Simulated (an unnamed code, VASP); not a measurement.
# CoTe: VASP beside the unnamed code

One calculation is typed for both programs; each brings its own data sets and cutoff. How far apart do they land? The cell comes out of the VASP series on this material, whose earlier steps may have relaxed, scaled or displaced it; both programs get it as it stands.

Program: the unnamed code. Level of theory: plane waves, with VASP 6.6.1 beside it; relaxation of cell and atoms at PBEsol and relaxation of cell and atoms at PBEsol with D3(BJ). Results are calculated unless marked as measured.

## 1. Set-up

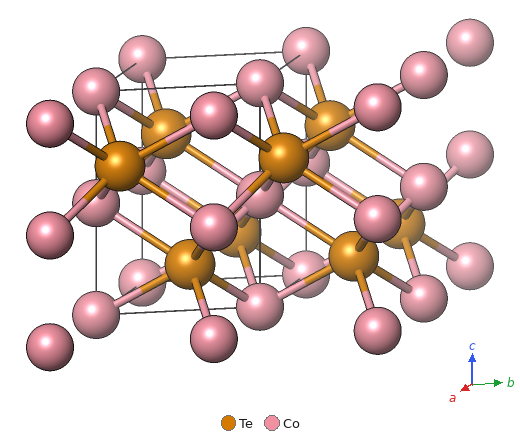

The cell as given, slightly off an axis (tellurium orange, cobalt pink). 2×2×1 cells are drawn. Bonds to atoms that aren't drawn are left out. Some periodic images of atoms are drawn too.

## 2. The unnamed code: relaxation of cell and atoms, PBEsol

The unnamed code runs on its default PAW (the set named soft_2) files.

The relaxed volume is the usual yardstick between codes: its relative difference is about their pressure difference at one cell divided by the bulk modulus.

Input file input.yaml:

```yaml
crystal:
  lattice:
    - [3.851928129, 0.0, 0.0]
    - [-1.9259640646, 3.3358676133, 0.0]
    - [0.0, 0.0, 5.1984710027]
  atoms:
    - { symbol: Te, position: [0.6666666667, 0.3333333333, 0.75] }
    - { symbol: Te, position: [0.3333333333, 0.6666666667, 0.25] }
    - { symbol: Co, position: [0.0, 0.0, 0.5], spin: 2.0 }
    - { symbol: Co, position: [0.0, 0.0, 0.0], spin: -2.0 }
hamiltonian:
  xc: pbesol
  pseudopotentials: { kind: paw }
magnetization:
  spin_polarized: true
kpoints:
  mp_grid: { grid: [10, 10, 8] }
scf:
  occupations: { method: methfessel_paxton, width: 0.15 }
relax:
  f_tol: 0.01
  max_steps: 60
  cell: { stress_tol: 0.05 }
output:
  forces: true
  stress: true
```

The run is started by

```console
$ dft run input.yaml --threads 4 --pin off --max-ram 9216MiB --backend cpu --events-out ev --progress --plain --runs-dir out
```

Numbers of over 12 decimals in the logs are rounded to 6 here.

Log:

```text
Engine: dft, aarch64-unknown-linux-gnu
Pseudopotentials: kind: paw
Pseudopotential: Te, paw, valence charge 16, recommended cutoff 420 eV (normal), Te.paw
Pseudopotential: Co, paw, valence charge 17, recommended cutoff 420 eV (normal), Co.paw
Functional definition: PBEsol
  exchange = pbesol_x
  correlation = pbesol_c
Crystal: 4 atoms, lattice volume = 66.798 Å³
Basis set: ecut = 420 eV, 1301 PW (Γ), exchange–correlation on 54×54×72 points (8 copies of the dense FFT grid, shifted against one another)
Bands: 42, of which v1, the nominal top of the filled ones, is band 33 counted from 1 (32 counted from 0)
Symmetry: 12 space group operations
Space group: P-3m1 (ITA 164), of the structure as read, at distance tolerance 4.1e-5 Å
Magnetic group: BNS 194.269 (UNI 1499), of the structure as read, at distance tolerance 4.1e-5 Å
k-points: 94 of 800
Non-local potential: Te, projectors of the file, l = 0: 2, l = 1: 2, l = 2: 2, l = 3: 2
Non-local potential: Co, projectors of the file, l = 0: 3, l = 1: 2, l = 2: 3, l = 3: 1
PAW form: soft (Blöchl's): semilocal exchange-correlation on the pseudo side does not see the compensation charge
PAW frozen core: Te, regenerated for the run's functional, and the local potential with it (the file was generated under x = pbe(κ = 0.804, μ = 0.219515), c = pbe(β = 0.066725))
PAW frozen core: Co, regenerated for the run's functional, and the local potential with it (the file was generated under x = pbe(κ = 0.804, μ = 0.219515), c = pbe(β = 0.066725))
PAW one-centre angular grid: Te, 590 points (default); XC on 64 Gauss nodes
PAW one-centre angular grid: Co, 590 points (default); XC on 64 Gauss nodes
Initial density: superposition of atomic densities (chi_scale 0.1, normalization cell)
Starting moments: Σ|m| = 4 μB on 2 of 4 sites
Starting magnetic order: altermagnet, g-wave, bulk spin-momentum locking; spin-degenerate planes through Γ normal to [0 0 1], [1 -1 0], [1 2 0], [2 1 0] of the run's lattice
Initial wavefunctions: pseudopotential atomic-orbital guess
Functional: x = pbesol(κ = 0.804, μ = 0.123457), c = pbesol(β = 0.046)
iter 1 solved again at ethr=1.77e-3 eV; its pass at ethr=3.10e-3 eV (dr2=1.17e0 eV) is discarded
SCF iter   1: F=—  HF=-23984.808248 eV  |F-HF|=—  |Δ(HF+E_count)|=         —  Δρ=3.01e-2 (↑3.01e-2 ↓2.99e-2)  dr2=1.17e0  dr2_m=3.44e-1  M=0.002 μB ∫|m|=3.269 μB  β_m=0.30  ethr=1.77e-3  ⟨swp⟩=1.5  Hψ=38922  notcnv=0
Mixer restart at iter 1: flushing history
preconditioner: auto → Kerker (q_TF=auto, 2.723 Å⁻¹)  [metal: Δε(μ)=0.009 eV  Ē_g=8.779 eV  σ=0.150 eV  W_gap=0.04  n_scr=22 (ndim 8)  ℏωp=24.9 eV  f_vac=0.000  D(μ)=5.26/eV (n_scr^D=60)]
spin=Collinear: Kerker preconditioning applied to the charge; magnetization (m = ρ↑ − ρ↓) channel mixes plain (no charge-response kernel on spin).
SCF iter   2: F=—  HF=-23986.248062 eV  |F-HF|=—  |Δ(HF+E_count)|=    1.44e0  Δρ=3.26e-2 (↑3.26e-2 ↓3.26e-2)  dr2=1.44e0  dr2_m=4.45e-1  M=0.002 μB ∫|m|=3.018 μB  β_m=0.65  ethr=1.77e-3  ⟨swp⟩=2.0  Hψ=9444  notcnv=0
SCF iter   3: F=—  HF=-23988.078312 eV  |F-HF|=—  |Δ(HF+E_count)|=    1.83e0  Δρ=3.64e-2 (↑3.64e-2 ↓3.64e-2)  dr2=1.68e0  dr2_m=5.83e-1  M=0.002 μB ∫|m|=2.669 μB  β_m=0.26  ethr=1.77e-3  ⟨swp⟩=2.1  Hψ=10141  notcnv=0  defer=178
SCF iter   4: F=—  HF=-23988.509454 eV  |F-HF|=—  |Δ(HF+E_count)|=   4.31e-1  Δρ=2.35e-2 (↑2.27e-2 ↓2.35e-2)  dr2=3.98e-1  dr2_m=2.61e-1  M=0.002 μB ∫|m|=2.377 μB  β_m=0.17  ethr=1.77e-3  ⟨swp⟩=2.0  Hψ=10445  notcnv=0  defer=548
SCF iter   5: F=—  HF=-23989.198237 eV  |F-HF|=—  |Δ(HF+E_count)|=   6.89e-1  Δρ=2.11e-2 (↑2.11e-2 ↓2.07e-2)  dr2=3.24e-1  dr2_m=1.15e-1  M=0.000 μB ∫|m|=1.932 μB  β_m=0.81  ethr=6.03e-4  ⟨swp⟩=2.0  Hψ=11873  notcnv=0  defer=550
SCF iter   6: F=—  HF=-23989.366349 eV  |F-HF|=—  |Δ(HF+E_count)|=   1.68e-1  Δρ=2.04e-2 (↑2.04e-2 ↓2.00e-2)  dr2=8.78e-1  dr2_m=3.12e-2  M=-0.000 μB ∫|m|=0.785 μB  β_m=0.91  ethr=4.91e-4  ⟨swp⟩=3.0  Hψ=13463  notcnv=0  defer=522
SCF iter   7: F=—  HF=-23989.427041 eV  |F-HF|=—  |Δ(HF+E_count)|=         —  Δρ=2.44e-2 (↑2.36e-2 ↓2.44e-2)  dr2=1.64e-1  dr2_m=3.01e-1  M=0.001 μB ∫|m|=0.411 μB  β_m=0.91  ethr=4.91e-4  ⟨swp⟩=2.7  Hψ=16939  notcnv=0  defer=539
Mixer restart at iter 7: flushing history
SCF iter   8: F=—  HF=-23989.497562 eV  |F-HF|=—  |Δ(HF+E_count)|=   7.05e-2  Δρ=1.22e-2 (↑1.22e-2 ↓1.02e-2)  dr2=1.93e-2  dr2_m=6.41e-2  M=0.000 μB ∫|m|=0.222 μB  β_m=0.95  ethr=2.49e-4  ⟨swp⟩=2.0  Hψ=16596  notcnv=0  defer=542
SCF iter   9: F=—  HF=-23989.532525 eV  |F-HF|=—  |Δ(HF+E_count)|=   3.50e-2  Δρ=1.41e-2 (↑1.24e-2 ↓1.41e-2)  dr2=2.52e-1  dr2_m=1.00e-2  M=0.000 μB ∫|m|=0.109 μB  β_m=0.77  ethr=2.92e-5  ⟨swp⟩=2.6  Hψ=15518  notcnv=0  defer=546  recentre
SCF iter  10: F=—  HF=-23989.468926 eV  |F-HF|=—  |Δ(HF+E_count)|=   6.36e-2  Δρ=5.72e-3 (↑5.72e-3 ↓5.13e-3)  dr2=3.86e-2  dr2_m=1.56e-3  M=-0.000 μB ∫|m|=0.052 μB  β_m=0.88  ethr=2.92e-5  ⟨swp⟩=2.1  Hψ=16691  notcnv=0  defer=543
SCF iter  11: F=—  HF=-23989.473401 eV  |F-HF|=—  |Δ(HF+E_count)|=   4.48e-3  Δρ=2.99e-3 (↑2.89e-3 ↓2.99e-3)  dr2=1.59e-2  dr2_m=2.59e-4  M=-0.000 μB ∫|m|=0.027 μB  β_m=0.94  ethr=2.92e-5  ⟨swp⟩=2.0  Hψ=14539  notcnv=0  defer=544
[...]
SCF iter  20: F=—  HF=-23989.453689 eV  |F-HF|=—  |Δ(HF+E_count)|=   1.56e-7  S|Δr|=    0.00e0  Δρ=8.06e-6 (↑8.06e-6 ↓7.70e-6)  dr2=8.67e-8  dr2_m=6.90e-9  M=0.000 μB ∫|m|=0.000 μB  β_m=0.76  ethr=1.52e-10  ⟨swp⟩=3.0  Hψ=29227  notcnv=0
SCF iter  21: F=—  HF=-23989.453689 eV  |F-HF|=—  |Δ(HF+E_count)|=   3.07e-9  S|Δr|=    0.00e0  Δρ=7.11e-6 (↑3.43e-6 ↓7.11e-6)  dr2=5.23e-8  dr2_m=4.07e-9  M=0.000 μB ∫|m|=0.000 μB  β_m=0.88  ethr=1.31e-10  ⟨swp⟩=3.3  Hψ=21177  notcnv=0
SCF iter  22: F=—  HF=-23989.453689 eV  |F-HF|=—  |Δ(HF+E_count)|=   2.53e-9  S|Δr|=    0.00e0  Δρ=4.86e-6 (↑4.86e-6 ↓4.09e-6)  dr2=3.11e-8  dr2_m=2.30e-9  M=0.000 μB ∫|m|=0.000 μB  β_m=0.94  ethr=7.93e-11  ⟨swp⟩=2.9  Hψ=16582  notcnv=0
SCF iter  23: F=—  HF=-23989.453689 eV  |F-HF|=—  |Δ(HF+E_count)|=  8.95e-10  S|Δr|=    0.00e0  Δρ=2.98e-6 (↑2.98e-6 ↓2.68e-6)  dr2=1.46e-8  dr2_m=3.88e-10  M=0.000 μB ∫|m|=0.000 μB  β_m=0.97  ethr=4.71e-11  ⟨swp⟩=3.1  Hψ=21066  notcnv=0
SCF iter  24: F=—  HF=-23989.453689 eV  |F-HF|=—  |Δ(HF+E_count)|=  6.98e-10  S|Δr|=    0.00e0  Δρ=2.13e-6 (↑1.37e-6 ↓2.13e-6)  dr2=6.19e-9  dr2_m=1.08e-10  M=-0.000 μB ∫|m|=0.000 μB  β_m=0.79  ethr=2.21e-11  ⟨swp⟩=2.8  Hψ=15808  notcnv=0
SCF iter  25: F=-23989.453689 eV  HF=-23989.453689 eV  |F-HF|=6.62e-10  |Δ(HF+E_count)|=  3.64e-10  S|Δr|=    0.00e0  Δρ=7.56e-7 (↑6.44e-7 ↓7.56e-7)  dr2=7.17e-10  dr2_m=2.40e-11  M=-0.000 μB ∫|m|=0.000 μB  ethr=9.38e-12  ⟨swp⟩=2.6  Hψ=15302  notcnv=0
WARN: the starting moments were not kept: the SCF closed with an absolute magnetisation of 1.9e-5 μB, where they sum to 4 μB in size (2 sites). That is at most 0.1 of that sum. Measured as dr2_m measures the in/out step, that magnetisation stands 3.8e-10 eV from none, at or under the dr2_threshold of 1.0e-7 eV: it is no larger than a step whose dr2_m would equal this threshold. The system may hold no moment; this SCF [...]
SCF 1 converged in 25 iterations: F = -23989.453689 eV  dr2 = 7.17e-10
  greatest PAW one-centre occupation: 1.001 electrons in one spin orbital (limit 2), on the Co atom at site 3 (counted from 0), in its partial waves of l = 1
relax step   1: F+E_penalty+E_count = -23989.45368882 eV  Δ(F+E_penalty+E_count) = +0.000e0 eV  max|allowed force component| = 3.847e-7 eV/Å  Δτ_max = 0.0000 Å  P = +0.031 GPa  Ω = 66.798 Å³  (25 SCF iters, dr2 threshold 1.00e-7 eV, accepted)
[...]
relax step   2: F+E_penalty+E_count = -23989.45368335 eV  Δ(F+E_penalty+E_count) = +5.474e-6 eV  max|allowed force component| = 1.404e-6 eV/Å  Δτ_max = 0.0000 Å  P = -0.004 GPa  Ω = 66.815 Å³  energy of the carried Pulay correction = -8.648e-6 eV  (10 SCF iters, dr2 threshold 8.54e-9 eV, accepted)
[...]
relax step   3: F+E_penalty+E_count = -23989.45368706 eV  Δ(F+E_penalty+E_count) = -3.713e-6 eV  max|allowed force component| = 8.837e-7 eV/Å  Δτ_max = 0.0000 Å  P = -0.003 GPa  Ω = 66.815 Å³  stress off target by 5.30e-3 GPa  SCF on the basis re-selected at this cell (its energy is not comparable with the rows above)  (4 SCF iters)
basis re-selected at this cell: Δ(F+E_penalty+E_count) = -3.713e-6 eV, ΔP = +0.000 GPa vs the last step (what re-selecting the basis moved, of the pressure what is left beyond the Pulay correction that the steps carried, after the strain that the cell walked since its last selection, with what the two solves' SCF thresholds leave and, on support functions, any second-order correction that the steps lacked; it is no m [...]
SCF converged after 4 iterations
Stability not checked: this state was not tested for a lower state beside it, because cold or Methfessel-Paxton smearing, or corrected tetrahedra, fill the levels in a way that the test cannot read (fill_not_monotonic; see scf.lower_state_search)
Magnetization: 0.0000 μB (33.0000 up, 33.0000 down)
Absolute magnetization: 0.0000 μB (∫|ρ↑−ρ↓|, with the PAW one-centre terms)
Spin contamination: 0.0000 ħ² per cell (⟨S²⟩ above its minimum at these occupations)
Per-site moments (μB) at R_I (Å): [(-3.952974536517829e-9, 1.062590), (-3.95297496471536e-9, 1.062590), (-6.643637264017621e-6, 1.062590), (6.783666509102093e-6, 1.062590)]
Free energy (F): -23989.453687 eV
Harris-Foulkes:  -23989.453687 eV  (|F-HF|=2.18e-11)
Internal energy: -23989.454057 eV  (E = F + TS)
E sigma→0 (E₀):  -23989.453780 eV
Entropy (-TS):   0.000370 eV (0.093 meV/atom)
Fermi energy:    16.617981 eV
--- Per-component energies (eV) ---
  E_band       = -854.151515
  E_kinetic    = 1281.036296
  E_local      = -8459.480881  (includes V_loc(G=0)·N_el)
  E_nonlocal   = 311.555352
  E_hartree    = 4195.404399
  E_xc         = -565.038566
  E_vxc        = -621.358811  (∫ρ·V_xc dr)
  E_paw        = -12147.333977  (= ΣΔE_a)
  E_vpaw       = -1756.711793  (= ΣTr[D̂ρ^β])
  E_aug_tail   = -0.000225  (compensation charges beyond the density's cutoff)
  E_ewald      = -8606.722925
  E_core_change = 1.126469  (= ΣΔE_core)
  E_smearing   = 0.000370  (= −TS)
  E_closure    = -0.000000  (closes the sum)
  Σ components = -23989.453687   (vs F -23989.453687, Δ=0.00e0)
--- Forces (eV/Å), atoms counted from 1 ---
  atom   1  Te    -0.00000000     0.00000000    -0.00000088
  atom   2  Te     0.00000000    -0.00000000     0.00000088
  atom   3  Co     0.00000000    -0.00000000     0.00000000
  atom   4  Co     0.00000000    -0.00000000     0.00000000
  max |Σ_I F_I| component: 1.45e-19 eV/Å
--- Stress (GPa, compression-positive) ---
       -0.005300      -0.000000      -0.000000
       -0.000000      -0.005300       0.000000
        0.000000       0.000000       0.000110
  P = ⅓ Tr σ = -0.0035 GPa (-0.035 kbar)
--- Relaxed structure (2 steps of the walk, 2 accepted, 1 SCFs on fresh bases) ---
  F+E_penalty+E_count = -23989.45368706 eV   max|allowed force component| = 8.837e-7 eV/Å   (the final SCF, on the basis selected at the relaxed cell)
  cell:  # Å, volume = 66.8150 Å³
    - [3.851916, 5.7734899736370904e-11, 0]
    - [-1.925958, 3.335857, 0]
    - [0, 0, 5.199837]
  atoms:
    - { symbol: Te, position: [0.666667, 0.333333, 0.750000] }
    - { symbol: Te, position: [0.333333, 0.666667, 0.250000] }
    - { symbol: Co, position: [0, 0, 0.500000] }
    - { symbol: Co, position: [0, 0, 0] }
```

Wall time 33 s (4 threads of Arm Neoverse V2, shared host); peak memory 0.69 GiB; 1.9 min of CPU time.

[end of part 1 of 2]

[Lines on the potential files, build, host, timing and source positions are cut from VASP's logs without a mark.]

[Logs are printed without paths, hosts, clocks, repeated set-up lines and the standing remarks that a program may print on its own settings, such as how far it seeks lower states.]

[Hosts, paths, dates, database ids (printed as entryN), source tags and the programs' standing remarks are cut or masked in the printed files.]
